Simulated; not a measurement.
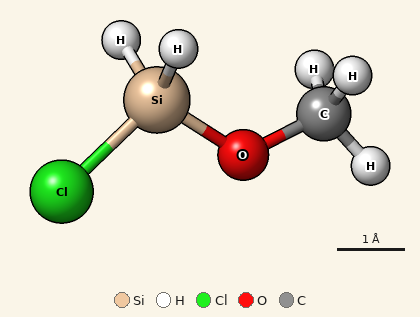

Fig. 1: The input geometry (ball-and-stick view, seen at a tilt). Bond lengths as drawn: Cl–Si 2.04 Å, C–H 1.09 to 1.10 Å, C–O 1.41 Å, H–Si 1.48 Å and O–Si 1.63 Å.

Run report: CH5ClOSi, single-point calculation

- system: CH5ClOSi
- method: RKS SPW92 (LDA)/def2-TZVPP

The geometry comes from this level: PBE0-D4/def2-TZVP.

**The program's output**
```
Functional definition: SPW92
  name "SPW92"
  cite "Dirac, Proc. Camb. Phil. Soc. 26, 376 (1930) doi:10.1017/S0305004100016108"
  cite "Slater, Phys. Rev. 81, 385 (1951) doi:10.1103/PhysRev.81.385"
  cite "Perdew & Wang, Phys. Rev. B 45, 13244 (1992) doi:10.1103/PhysRevB.45.13244"
  exchange = slater_x
  correlation = pw_c
1208 factors; their error is unknown
mean field evaluation 1: about -23464.3857 eV, gradient 6.3e1 eV
mean field evaluation 2: about -23431.9547 eV, gradient 1.4e2 eV
mean field evaluation 4: about -23472.3201 eV, gradient 1.1e1 eV
mean field evaluation 8: about -23472.5198 eV, gradient 1.7e-1 eV
mean field evaluation 16: about -23472.4851 eV, gradient 2.9e-4 eV
mean field -23472.48510225 eV, -862.5979172858 hartree, gradient 8.0e-5 eV, S^2 0.000000; 0 other end points of the search recorded, 0 dependent functions left out
reference -23472.48514105 eV, -862.5979187118 hartree; 25, 25 occupied and 191, 191 virtual orbitals, 1208 factors
Total energy: -23472.48514105 eV, -862.5979187118 hartree
```

The run was set up as follows.

**The input**
```yaml
crystal:
  periodic: [false, false, false]
  atoms:
    - {symbol: Si, position_ang: [-1.397087, -0.532321, -0.618640]}
    - {symbol: H, position_ang: [-1.650507, -1.904911, -0.116452]}
    - {symbol: H, position_ang: [-2.510755, 0.371737, -0.241720]}
    - {symbol: Cl, position_ang: [-1.282084, -0.597172, -2.653494]}
    - {symbol: O, position_ang: [0.033957, 0.034113, -0.080962]}
    - {symbol: C, position_ang: [0.345054, 0.181058, 1.287957]}
    - {symbol: H, position_ang: [1.371115, 0.542558, 1.362546]}
    - {symbol: H, position_ang: [-0.316270, 0.907223, 1.773181]}
    - {symbol: H, position_ang: [0.272592, -0.773411, 1.821085]}
basis:
  gaussian: {orbitals: def2-TZVPP}
hamiltonian: {xc: lda}
```

Command:
```bash
dft run in.yaml --threads 4 --pin off --events-out ev --progress --plain --max-ram 9574MiB
```

**Summary**

| quantity | value |
| --- | --- |
| outcome | converged |
| total energy | −23472.4851 eV |
| SCF solution under orbital rotations | stable |
| hardware | 4 threads of Arm Neoverse V1, 23 GiB of memory available, shared host |
| wall time | 0.9 s (CPU time 3 s) |
| peak memory | 0.5 GiB |
